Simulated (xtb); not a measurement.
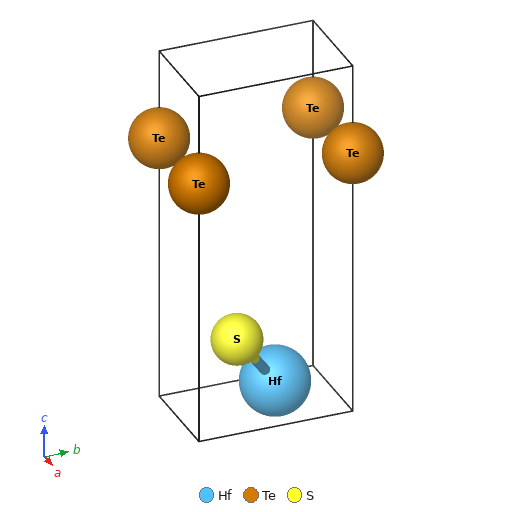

System: HfTeS, space group P3m1 (No. 156). The picture shows the conventional cell.

Input of the run:
```
HfTeS
1.0
    3.8153823525      0.0000000000      0.0000000000
   -1.9076911762      3.3042180424      0.0000000000
    0.0000000000      0.0000000000      6.6061161862
Hf Te S
1 1 1
Direct
    0.3333333333      0.6666666667      0.0298615300
    0.0000000000      0.0000000000      0.7474252100
    0.6666666667      0.3333333333      0.2227142600
```

Command:
```bash
xtb POSCAR --gfnff --grad
# again on the cell scaled to each volume, in the same folder, so with the first run's topology
```

Calculation (xtb 6.7.1): interatomic potential or force field; energies at scaled volumes of the given cell, shape and fractions fixed, counted from the fit's minimum, third-order Birch-Murnaghan fit.

- method: GFN-FF
- potentials: GFN FF

Describe the result: the energy against volume. The volume takes the values 26.10, 26.65, 27.21, 27.76, 28.32, 28.87, 29.43 Å³/atom.

A third-order Birch–Murnaghan fit gives V0 = 27.58 Å³/atom, B0 = 74.8 GPa and B′ = 3.6. The energy is 20.27 meV/atom at volume 26.10 Å³/atom and 26.24 meV/atom at 29.43 Å³/atom; the lowest computed point is at volume 27.76 Å³/atom (0.31 meV/atom), in a single well.

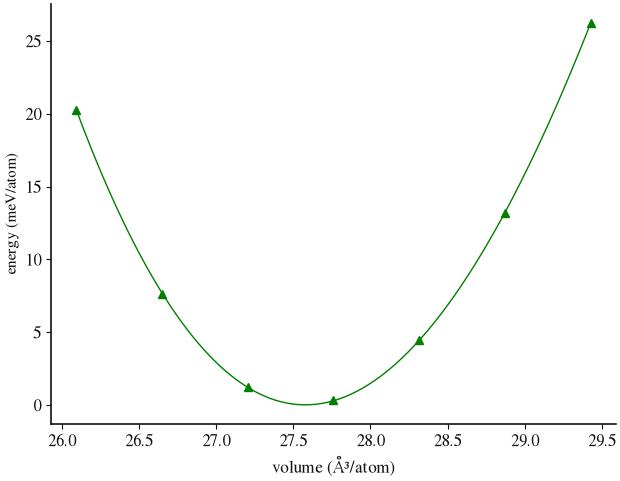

Note: periodic GFN-FF energy per atom depends on the supercell; shape and atomic fractions are frozen while scaling, which makes layered, chain and framework solids too stiff.

Run time: the xtb run behind this needed 0.35 s of wall time on one thread of Intel Xeon Platinum 8488C (Sapphire Rapids). The host was shared with other jobs, which can slow a run.
